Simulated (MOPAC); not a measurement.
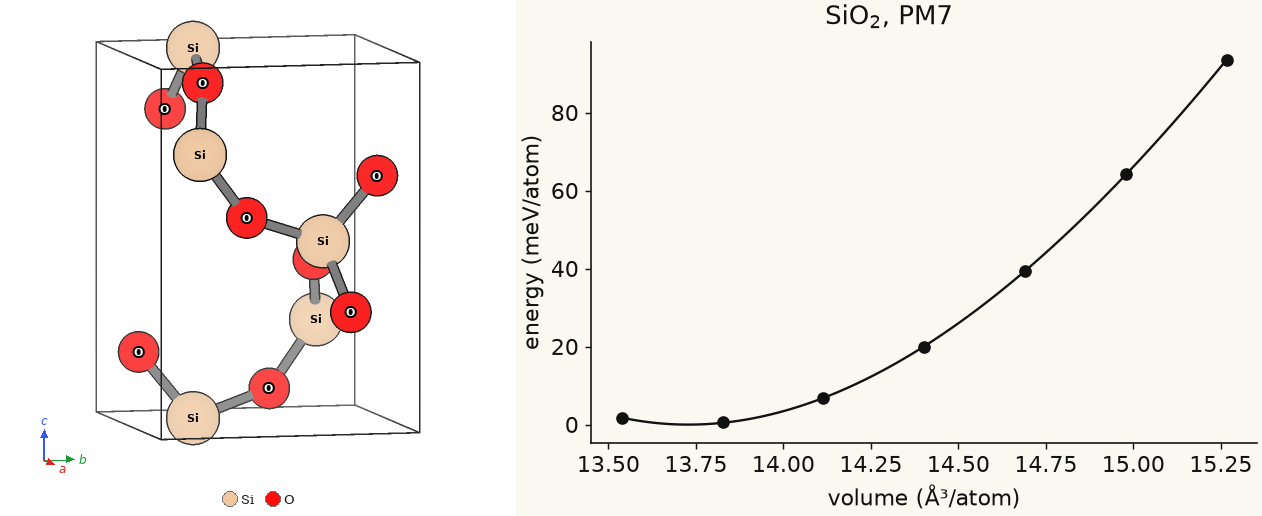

The plot gives the computed energy against volume for SiO₂, space group P4_12_12 (No. 92). The conventional cell is drawn beside the plot.

Cell as given: a = 4.982 Å, b = 4.982 Å, c = 6.963 Å, α = 90.00°, β = 90.00°, γ = 90.00°; 12 atoms.

How it was computed, with MOPAC 23.2.5: tight-binding or semiempirical theory, no spin polarisation; energies at scaled volumes of the given cell, shape and fractions fixed, counted from the fit's minimum, third-order Birch-Murnaghan fit. Level: PM7.

| setting | value |
| --- | --- |
| k mesh | 1×1×1 |
| potentials | the method's own minimal valence basis |
| program settings | supercell 2,2,2 |

What equilibrium volume and bulk modulus follow from the curve?

Answer. A third-order Birch–Murnaghan fit gives V0 = 13.73 Å³/atom, B0 = 213 GPa and B′ = 4.7.

Caveats: gamma point supercell; shape and atomic fractions are frozen while scaling, which makes layered, chain and framework solids too stiff.

Run times: 8 timed runs behind this took 14 s to 1.7 min of wall time each (median 15 s), on one thread of Arm Neoverse N1. Launch command: `mopac SiO2.mop`. The hosts were shared, so the times are rough.
